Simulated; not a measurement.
Single-point calculation, with input and output: H₂

The run: single-point calculation of H₂. Method and program: RKS BLYP-D4/def2-TZVPP.

The geometry comes from this level: PBE0-D4/def2-TZVP.

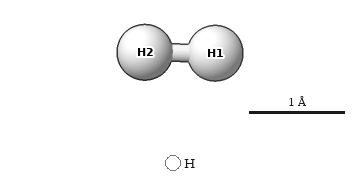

The structure as given in the input (ball-and-stick view, seen on its broad side; atoms are numbered from 1 in the order of the input).

## Input
```yaml
crystal:
  periodic: [false, false, false]
  atoms:
    - {symbol: H, position_ang: [-1.003239, 0.546044, -1.013744]}
    - {symbol: H, position_ang: [-0.525032, 0.092184, -1.363295]}
basis:
  gaussian: {orbitals: def2-TZVPP}
hamiltonian: {xc: {name: BLYP}, dispersion: d4}
```

Run on 8 threads of Intel Xeon @ 2.50GHz, 180 GiB of memory available, shared host.

Launch command:
```bash
dft run in.yaml --threads 8 --pin off --events-out ev --progress --plain --max-ram 19148MiB
```

## What the program printed
```
Functional definition: BLYP
  name "BLYP"
  cite "Becke, Phys. Rev. A 38, 3098 (1988) doi:10.1103/PhysRevA.38.3098"
  cite "Lee, Yang & Parr, Phys. Rev. B 37, 785 (1988) doi:10.1103/PhysRevB.37.785"
  parameter beta = 0.0042
  parameter a = 0.04918
  parameter b = 0.132
  parameter c = 0.2533
  parameter d = 0.349
  exchange = b88_x(beta = beta)
  correlation = lyp_c(a = a, b = b, c = c, d = d)
118 factors; their error is unknown
mean field evaluation 1: about -31.4244 eV, gradient 1.0e1 eV
mean field evaluation 2: about -31.7663 eV, gradient 4.0e0 eV
mean field evaluation 4: about -31.8277 eV, gradient 5.8e-2 eV
mean field evaluation 8: about -31.8260 eV, gradient 8.3e-5 eV
mean field -31.82604781 eV, -1.1695856845 hartree, gradient 8.3e-5 eV, S^2 0.000000; 0 other end points of the search recorded, 0 dependent functions left out
reference -31.82624024 eV, -1.1695927561 hartree; 1, 1 occupied and 27, 27 virtual orbitals, 118 factors
Total energy: -31.83113820 eV, -1.1697727529 hartree
```

## Results in brief

| quantity | value |
| --- | --- |
| outcome | converged |
| total energy | −31.8311 eV |
| mean-field energy | −31.8262 eV |
| dispersion energy | −0.0049 eV |
| SCF solution under orbital rotations | stable |
| peak memory | 0.55 GiB |

Run time: the BLYP-D4/def2-TZVPP run behind this (2 atoms in its input) needed 0.21 s of wall time on 8 threads of Intel Xeon at 2.5 GHz. The machine was shared, so the time is rough. The program was a development build.
